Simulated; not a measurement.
# Relaxation around a Zn interstitial in ZnIn₂S₄

A Zn interstitial in ZnIn₂S₄, a crystal with space group Fd3̄m: charge state −1, in a supercell of 57 atoms whose total spin moment was set to 1 μB. The atoms were relaxed with PBEsol.

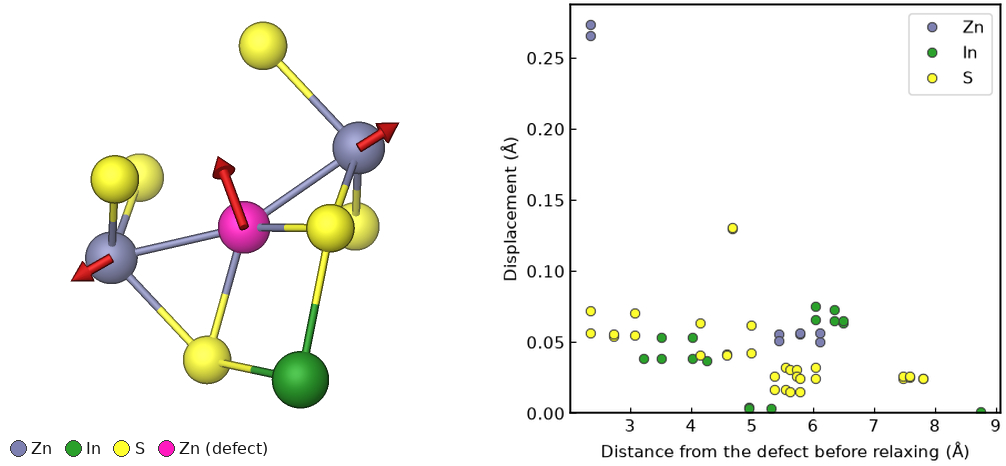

Left: the surroundings of the defect before relaxing, with arrows 3 times as long as the displacements. Right: how far each other atom moves.

The nearest neighbours of the Zn atom are two S and two Zn. Their distance from it grows from 2.35 to 2.59 Å on average. They don't all do so alike: afterwards they lie between 2.55 and 2.63 Å away. Four S from farther out come as near as that, 2.63–2.65 Å away. Zn itself leaves the site's centre by 0.50 Å. The largest displacement of another atom is 0.27 Å; beyond 5.3 Å, half the shortest distance between a defect and its periodic image, no atom moves by more than 0.08 Å.

Cost of the run (relaxation of atoms, PBEsol, spin-polarised, Zn9In16S32, 57 atoms, charge -1, k-mesh 1×1×1, cutoff 420 eV): 5.9 min of wall time on 4 threads of Arm Neoverse V2, shared host.
